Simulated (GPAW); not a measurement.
# ZnS (Wurtzite-2H): what the settings do to the optical spectrum

How far do the settings move the optical read-outs of ZnS (Wurtzite-2H)? The cell comes from an older database entry, whose edges can differ from later determinations, mostly by under a per cent.

Method: DFT, LDA, plane-wave PAW (GPAW data sets), scalar-relativistic, RPA, optical limit, in GPAW 26.7.0.

The database entry behind the starting cell differs from later determinations by our own check (about 0.4 % short), so it need not match the best structure at ambient conditions.

## (1) The starting structure

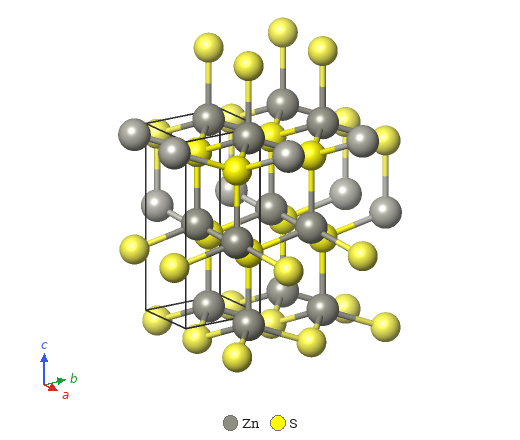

The starting structure, seen slightly off an axis (zinc grey, sulfur yellow). 2×2×1 cells are drawn. Some periodic images of atoms are drawn too.

## (2) Ground state

The self-consistent density comes first; it also tells whether there is a gap, which decides the occupations and the need for a Drude term.

This step: DFT, LDA, plane-wave PAW (GPAW data sets), scalar-relativistic, ground state (GPAW 26.7.0).

Input file gs.py:

```python
from ase import Atoms
from ase.dft.bandgap import bandgap
from gpaw import GPAW, PW, FermiDirac

atoms = Atoms(['Zn', 'Zn', 'S', 'S'],
              cell=[[3.810999999987, 0.000000000000, 0.000000000000],
                    [-1.905499999994, 3.300422813811, 0.000000000000],
                    [0.000000000000, 0.000000000000, 6.234000000000]],
              scaled_positions=[[0.666666666667, 0.333333333333, 0.500000000000],
                                [0.333333333333, 0.666666666667, 0.000000000000],
                                [0.666666666667, 0.333333333333, 0.885000000000],
                                [0.333333333333, 0.666666666667, 0.385000000000]],
              pbc=[True, True, True])
atoms.calc = GPAW(mode=PW(400), xc='LDA', kpts={'size': (9, 9, 4), 'gamma': True},
                  occupations=FermiDirac(0.05), maxiter=150, txt='gs.txt')
print('energy (eV)', atoms.get_potential_energy())
print('Fermi level (eV)', atoms.calc.get_fermi_level())
print('valence electrons', atoms.calc.get_number_of_electrons())
print('gap (eV)', bandgap(atoms.calc, output=None)[0])
print('direct gap (eV)', bandgap(atoms.calc, direct=True, output=None)[0])
atoms.calc.write('gs.gpw')
```

On the command line:

```sh
$ OMP_NUM_THREADS=1 python gs.py
```

Numbers of over 12 decimals in the logs are rounded to 6 here.

The program printed:

```text
__  _  _
 | _ |_)|_||  |
 |__||  | ||/\| - 26.7.0

Versions:
  Python: 3.12.14
  ASE:    3.29.0
  Numpy:  2.5.5
  Scipy:  1.18.1
  Libxc:  7.0.0

Input parameters:
  mode=PW(ecut=400.0),
  kpts=MonkhorstPack(size=(9, 9, 4), gamma=True),
  maxiter=150,
  occupations=Occupations(name='fermi-dirac', width=0.05, fixmagmom=False),
  xc=XC(name='LDA')

Diagonalizing LCAO Hamiltonian
Converting LCAO to pw mode

            S

[...]
|         10 |        -2.396 |     2.000 |
|         11 |        -2.229 |     2.000 |
[...]
|         24 |        10.995 |     0.000 |
|         25 |        12.581 |     0.000 |

Gap: 1.990 eV
Transition (v -> c):
  (s=0, k=0, n=17, [0.00, 0.00, 0.00]) -> (s=0, k=0, n=18, [0.00, 0.00, 0.00])
No difference between direct/indirect transitions

--- standard output ---
energy (eV) -16.428506
Fermi level (eV) 4.518219
valence electrons 36.0
gap (eV) 1.990116
direct gap (eV) 1.990116
[key lines of the parts left out:]
Converged in 9 steps
Free energy:     -16.428506
dipole moment: (0.000000, 0.000000, -7.489048)  # |e|*Ang
```

Run time: 29 s. Hardware: 1 thread of Arm Neoverse V1, shared host; peak memory 0.17 GiB.

Read-outs, printed or worked out from the files:

* energy: -16.43 eV
* Fermi energy: 4.518 eV
* gap on the k-mesh: 1.990 eV
* direct gap on the mesh: 1.990 eV
* electrons: 36

There is a gap, 1.99 eV on this mesh (points off the mesh can give less), so no carriers' term is needed.

## (3) Bands for the response

At the fixed density, many empty bands are solved on the mesh of the response, since the spectrum sums over them.

This step: DFT, LDA, plane-wave PAW (GPAW data sets), scalar-relativistic, bands at fixed density (GPAW 26.7.0).

Input file nscf.py:

```python
from ase.dft.bandgap import bandgap
from gpaw import GPAW, FermiDirac

calc = GPAW('gs.gpw').fixed_density(kpts={'size': (10, 10, 6), 'gamma': True}, nbands=62, convergence={'bands': 56},
                                    occupations=FermiDirac(0.001), txt='nscf.txt')
print('gap (eV)', bandgap(calc, output=None)[0])
print('direct gap (eV)', bandgap(calc, direct=True, output=None)[0])
print('top band over the Fermi level (eV)', min(calc.get_eigenvalues(kpt=k)[55] for k in range(len(calc.get_ibz_k_points()))) - calc.get_fermi_level())
calc.write('full.gpw', mode='all')
```

On the command line:

```sh
$ OMP_NUM_THREADS=1 python nscf.py
```

The program printed:

```text
Diagonalizing LCAO Hamiltonian
Converting LCAO to pw mode
convergence criteria:
- Maximum integral of absolute [eigenst]ate change: 4e-08 eV^2 / valence electron
maximum number of iterations: 150

SCF iterations
|iter     |      energy | eigst |  dens |
|iter:   1||             | +3.60 |       |
|iter:   2||             | +2.49 |       |
|iter:   3||             | +1.81 |       |
[...]
|iter:  14||             | -6.95 |       |
|iter:  15||             | -7.36 |       |
|iter:  16||             | -7.82c|       |
SCF steps: 16
  __  _  _
 | _ |_)|_||  |
 |__||  | ||/\| - 26.7.0

Versions:
  Python: 3.12.14
  ASE:    3.29.0
  Numpy:  2.5.5
  Scipy:  1.18.1
  Libxc:  7.0.0

Input parameters:
  mode=PW(ecut=400.0),
  convergence={'bands': 56},
  gpts=array([18, 18, 30]),
  kpts=MonkhorstPack(size=(10, 10, 6), gamma=True),
  maxiter=150,
  nbands=62,
  occupations=Occupations(name='fermi-dirac', width=0.001, fixmagmom=False),
  parallel={},
  xc=XC(name='LDA')

--- standard output ---
gap (eV) 1.990116
direct gap (eV) 1.990116
top band over the Fermi level (eV) 28.182360
```

Run time: 3.1 min. Hardware: 1 thread; peak memory 0.27 GiB.

## (4) Dielectric function, RPA

Local fields let the induced charge screen the field inside the cell, which as a rule lowers ε, most along directions where the density is uneven.

This step: DFT, LDA, plane-wave PAW (GPAW data sets), scalar-relativistic, RPA, optical limit (GPAW 26.7.0).

Input file df.py:

```python
from gpaw.response.df import DielectricFunction

df = DielectricFunction('full.gpw', frequencies={'type': 'nonlinear', 'domega0': 0.03, 'omega2': 8},
                        ecut=30,
                        eta=0.15,
                        nbands=56,
                        txt='df.txt')
for direction in ['x', 'z']:
    df.get_dielectric_function(xc='RPA', direction=direction, filename=f'df_{direction}.csv')
```

On the command line:

```sh
$ OMP_NUM_THREADS=1 python df.py
```

The program printed:

```text
Using integrator: PointIntegrator
NonLinearFrequencyDescriptor(from 0.000 to 44.848 eV, 451 points)
Nonperiodic BCs:  [False False False]
Using integrator: PointIntegrator
NonLinearFrequencyDescriptor(from 0.000 to 44.848 eV, 451 points)
Nonperiodic BCs:  [False False False]

Calculating chi0 body with:
    Ground state adapter containing:
    Number of spins: 1
    Number of kpoints: 600
    Number of irreducible kpoints: 72
    Number of completely occupied states: 18
    Number of partially occupied states: 18

    Linear response parametrization:
    q_c: [0.0, 0.0, 0.0]
[...]
Calculating chi0 optical extensions with:
    Ground state adapter containing:
    Number of spins: 1
    Number of kpoints: 600
    Number of irreducible kpoints: 72
    Number of completely occupied states: 18
    Number of partially occupied states: 18

    Linear response parametrization:
    Number of frequency points: 451
    Planewave cutoff: 30.0
    Number of bands: 56
    Number of planewaves: 35
    Broadening (eta): 0.15
Integrating chi0 head and wings.

Symmetries of q_c:
    Direct symmetries (Uq -> q): 6
    Indirect symmetries (TUq -> q): 6
In total 12 allowed symmetries.

72 groups of equivalent kpoints. 88.0% reduction.

Integral kind: spectral function wings
```

It took 26 s on 1 thread; peak memory 0.25 GiB.

This step gave:

- electronic dielectric constant ε∞, mean over x, y and z (by symmetry where fewer were run): 5.959
- main peak of Im epsilon, first axis: 5.189 eV
- centre of weight of the strongest loss peak in the window: 17.97 eV

The Im ε has structure finer than the step of the table below, so its rows give means over 2 eV, whole bins alone (the curve runs from 0 to 28.2 eV). Peaks (eV: height): E ∥ x 5.2: 9.85, 6.5: 7.99; E ∥ z 4.7: 10.1, 5.3: 10.8, 6.9: 7.41.

Values under the direct gap are tails of Lorentzian lines. The Im ε by photon energy; means over each step:

```tsv
photon energy (eV)	E ∥ x	E ∥ z
2	0.598	0.694
4	4.24	4.79
6	7.85	7.44
8	4.93	4.77
10	2.87	2.71
12	1.60	1.53
14	0.880	0.929
16	0.537	0.619
18	0.450	0.427
20	0.396	0.399
22	0.308	0.307
24	0.254	0.244
26	0.206	0.225
```

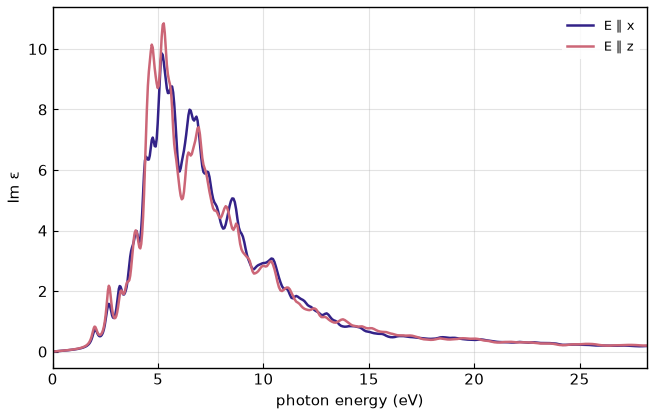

Im ε, plotted against photon energy.

## (5) Bootstrap kernel with scissors of 2 eV

A long-range kernel whose strength is iterated with ε.

This step: DFT, LDA, plane-wave PAW (GPAW data sets), scalar-relativistic, linear-response TDDFT with the bootstrap kernel, optical limit (GPAW 26.7.0).

Input file df.py:

```python
from gpaw.response.df import DielectricFunction

df = DielectricFunction('full.gpw', frequencies={'type': 'nonlinear', 'domega0': 0.03, 'omega2': 8},
                        ecut=30,
                        eta=0.15,
                        nbands=56,
                        eshift=2,
                        txt='df.txt')
for direction in ['x']:
    df.get_dielectric_function(xc='Bootstrap', direction=direction, filename=f'df_{direction}.csv')
```

On the command line:

```sh
$ OMP_NUM_THREADS=1 python df.py
```

The program printed:

```text
Using integrator: PointIntegrator
NonLinearFrequencyDescriptor(from 0.000 to 44.848 eV, 451 points)
Nonperiodic BCs:  [False False False]
Using integrator: PointIntegrator
NonLinearFrequencyDescriptor(from 0.000 to 44.848 eV, 451 points)
Nonperiodic BCs:  [False False False]

Calculating chi0 body with:
    Ground state adapter containing:
    Number of spins: 1
    Number of kpoints: 600
    Number of irreducible kpoints: 72
    Number of completely occupied states: 18
    Number of partially occupied states: 18

    Linear response parametrization:
    q_c: [0.0, 0.0, 0.0]
[...]
Calculating chi0 optical extensions with:
    Ground state adapter containing:
    Number of spins: 1
    Number of kpoints: 600
    Number of irreducible kpoints: 72
    Number of completely occupied states: 18
    Number of partially occupied states: 18

    Linear response parametrization:
    Number of frequency points: 451
    Planewave cutoff: 30.0
    Number of bands: 56
    Number of planewaves: 35
    Broadening (eta): 0.15
Integrating chi0 head and wings.

Symmetries of q_c:
    Direct symmetries (Uq -> q): 6
    Indirect symmetries (TUq -> q): 6
In total 12 allowed symmetries.

72 groups of equivalent kpoints. 88.0% reduction.

Integral kind: spectral function wings
```

Run time: 27 s. Hardware: 1 thread; peak memory 0.25 GiB.

Read-outs, printed or worked out from the files:

- electronic dielectric constant ε∞ along x: 5.436
- main peak of Im epsilon, first axis: 7.069 eV
- centre of weight of the strongest loss peak in the window: 20.53 eV

The Im ε has structure finer than the step of the table below, so its rows give means over 2 eV, whole bins alone (the curve runs from 0 to 28.2 eV). Peaks (eV: height): base run 5.2: 9.85, 6.5: 7.99; bootstrap kernel with scissors of 2 eV 7.1: 13, 8.5: 7.83.

The runs together. The Im ε by photon energy; means over each step:

```tsv
photon energy (eV)	base run	bootstrap kernel with scissors of 2 eV
2	0.598	0.0741
4	4.24	1.10
6	7.85	7.85
8	4.93	8.09
10	2.87	4.12
12	1.60	2.40
14	0.880	1.37
16	0.537	0.784
18	0.450	0.501
20	0.396	0.433
22	0.308	0.384
24	0.254	0.303
26	0.206	0.251
```

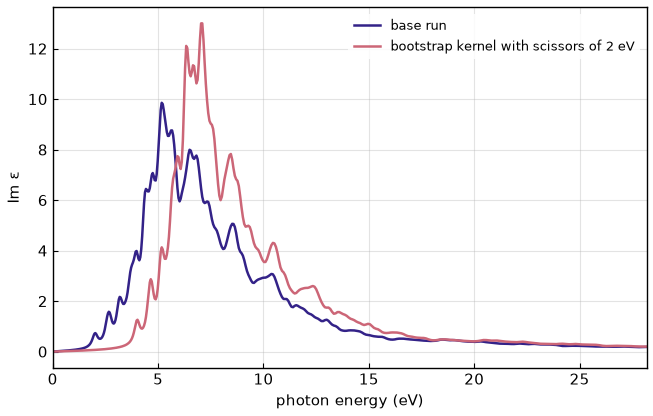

Im ε, plotted against photon energy.

ε∞ along x goes from 5.93 to 5.44, the main peak goes from 5.19 to 7.07 eV and the centre of weight of the strongest loss peak goes from 18.0 to 20.5 eV, at about the same cost with the bands' step included (this step alone took 27 s, against 26 s). Kernel and scissors change together here, so their effects are mixed. The two runs hold different numbers of directions, so their times don't compare closely.

## (6) ALDA kernel

The adiabatic LDA kernel adds short-range exchange and correlation to the response; in crystals it binds no excitons.

This step: DFT, LDA, plane-wave PAW (GPAW data sets), scalar-relativistic, linear-response TDDFT with the ALDA kernel, optical limit (GPAW 26.7.0).

Input file df.py:

```python
from gpaw.response.df import DielectricFunction

df = DielectricFunction('full.gpw', frequencies={'type': 'nonlinear', 'domega0': 0.03, 'omega2': 8},
                        ecut=30,
                        eta=0.15,
                        nbands=56,
                        txt='df.txt')
for direction in ['x']:
    df.get_dielectric_function(xc='ALDA', direction=direction, filename=f'df_{direction}.csv')
```

On the command line:

```sh
$ OMP_NUM_THREADS=1 python df.py
```

The program printed:

```text
Using integrator: PointIntegrator
NonLinearFrequencyDescriptor(from 0.000 to 44.848 eV, 451 points)
Nonperiodic BCs:  [False False False]
Using integrator: PointIntegrator
NonLinearFrequencyDescriptor(from 0.000 to 44.848 eV, 451 points)
Nonperiodic BCs:  [False False False]

Calculating chi0 body with:
    Ground state adapter containing:
    Number of spins: 1
    Number of kpoints: 600
    Number of irreducible kpoints: 72
    Number of completely occupied states: 18
    Number of partially occupied states: 18

    Linear response parametrization:
    q_c: [0.0, 0.0, 0.0]
[...]
Calculating chi0 optical extensions with:
    Ground state adapter containing:
    Number of spins: 1
    Number of kpoints: 600
    Number of irreducible kpoints: 72
    Number of completely occupied states: 18
    Number of partially occupied states: 18

    Linear response parametrization:
    Number of frequency points: 451
    Planewave cutoff: 30.0
    Number of bands: 56
    Number of planewaves: 35
    Broadening (eta): 0.15
Integrating chi0 head and wings.

Symmetries of q_c:
    Direct symmetries (Uq -> q): 6
    Indirect symmetries (TUq -> q): 6
In total 12 allowed symmetries.

72 groups of equivalent kpoints. 88.0% reduction.

Integral kind: spectral function wings
```

Run time: 29 s. Hardware: 1 thread; peak memory 0.43 GiB.

Numbers from this step:

- electronic dielectric constant ε∞ along x: 6.093
- main peak of Im epsilon, first axis: 5.187 eV
- centre of weight of the strongest loss peak in the window: 18.59 eV

The Im ε has structure finer than the step of the table below, so its rows give means over 2 eV, whole bins alone (the curve runs from 0 to 28.2 eV). Peaks (eV: height): base run 5.2: 9.85, 6.5: 7.99; ALDA kernel 5.2: 10.2, 6.5: 8.61.

The runs together. Im ε against photon energy; means over each step:

```tsv
photon energy (eV)	base run	ALDA kernel
2	0.598	0.597
4	4.24	4.29
6	7.85	8.27
8	4.93	5.27
10	2.87	2.97
12	1.60	1.57
14	0.880	0.864
16	0.537	0.547
18	0.450	0.459
20	0.396	0.393
22	0.308	0.301
24	0.254	0.229
26	0.206	0.173
```

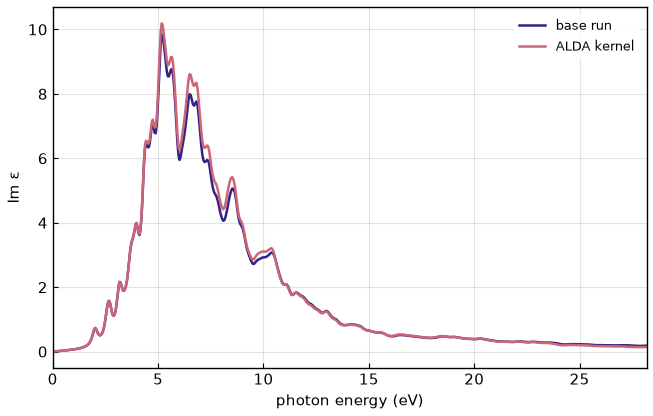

Im ε, plotted against photon energy.

ε∞ along x goes from 5.93 to 6.09, the main peak stays at 5.19 eV and the centre of weight of the strongest loss peak goes from 18.0 to 18.6 eV, at about the same cost with the bands' step included (this step alone took 29 s, against 26 s). The two runs hold different numbers of directions, so their times don't compare closely.

## (7) Long-range kernel, α = 0.1 with scissors of 1 eV

The long-range kernel −α/q² adds an attraction of electron and hole with one typed parameter; it suits continuum excitons, not bound series.

This step: DFT, LDA, plane-wave PAW (GPAW data sets), scalar-relativistic, linear-response TDDFT with the long-range kernel, α = 0.1, optical limit (GPAW 26.7.0).

Edit df.py of step 6 so:

```diff
@@ -6,4 +6,5 @@
                         nbands=56,
+                        eshift=1,
                         txt='df.txt')
 for direction in ['x']:
-    df.get_dielectric_function(xc='ALDA', direction=direction, filename=f'df_{direction}.csv')
+    df.get_dielectric_function(xc='LR0.1', direction=direction, filename=f'df_{direction}.csv')
```

On the command line:

```sh
$ OMP_NUM_THREADS=1 python df.py
```

The program printed:

```text
Using integrator: PointIntegrator
NonLinearFrequencyDescriptor(from 0.000 to 44.848 eV, 451 points)
Nonperiodic BCs:  [False False False]
Using integrator: PointIntegrator
NonLinearFrequencyDescriptor(from 0.000 to 44.848 eV, 451 points)
Nonperiodic BCs:  [False False False]

Calculating chi0 body with:
    Ground state adapter containing:
    Number of spins: 1
    Number of kpoints: 600
    Number of irreducible kpoints: 72
    Number of completely occupied states: 18
    Number of partially occupied states: 18

    Linear response parametrization:
    q_c: [0.0, 0.0, 0.0]
[...]
Calculating chi0 optical extensions with:
    Ground state adapter containing:
    Number of spins: 1
    Number of kpoints: 600
    Number of irreducible kpoints: 72
    Number of completely occupied states: 18
    Number of partially occupied states: 18

    Linear response parametrization:
    Number of frequency points: 451
    Planewave cutoff: 30.0
    Number of bands: 56
    Number of planewaves: 35
    Broadening (eta): 0.15
Integrating chi0 head and wings.

Symmetries of q_c:
    Direct symmetries (Uq -> q): 6
    Indirect symmetries (TUq -> q): 6
In total 12 allowed symmetries.

72 groups of equivalent kpoints. 88.0% reduction.

Integral kind: spectral function wings
```

The job ended after 26 s (1 thread; peak memory 0.25 GiB).

This step gave:

| Property | Result |
| --- | --- |
| electronic dielectric constant ε∞ along x | 5.361 |
| main peak of Im epsilon, first axis | 6.172 eV |
| centre of weight of the strongest loss peak in the window | 19.46 eV |

The Im ε has structure finer than the step of the table below, so its rows give means over 2 eV, whole bins alone (the curve runs from 0 to 28.2 eV). Peaks (eV: height): base run 5.2: 9.85, 6.5: 7.99; long-range kernel, α = 0.1 with scissors of 1 eV 6.2: 10.6, 7.5: 8.11.

The runs together. Table of Im ε by photon energy; means over each step:

```tsv
photon energy (eV)	base run	long-range kernel, α = 0.1 with scissors of 1 eV
2	0.598	0.161
4	4.24	2.00
6	7.85	7.70
8	4.93	6.29
10	2.87	3.66
12	1.60	2.23
14	0.880	1.15
16	0.537	0.675
18	0.450	0.472
20	0.396	0.438
22	0.308	0.347
24	0.254	0.295
26	0.206	0.226
```

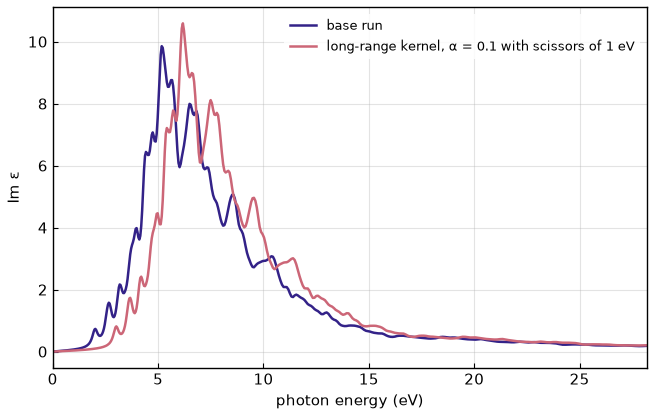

Im ε against photon energy.

ε∞ along x goes from 5.93 to 5.36, the main peak goes from 5.19 to 6.17 eV and the centre of weight of the strongest loss peak goes from 18.0 to 19.5 eV, at about the same cost with the bands' step included (this step alone took 26 s, against 26 s). Kernel and scissors change together here, so their effects are mixed. The two runs hold different numbers of directions, so their times don't compare closely.

(Part 1 of 2 ends here.)

[Machine, clock and banner lines and Python warnings are left out of the logs.]

[Logs are printed without paths, hosts, clocks, repeated set-up lines and the standing remarks that a program may print on its own settings, such as how far it seeks lower states.]

[Hosts, paths, dates, database ids (printed as entryN), source tags and the programs' standing remarks are cut or masked in the printed files.]
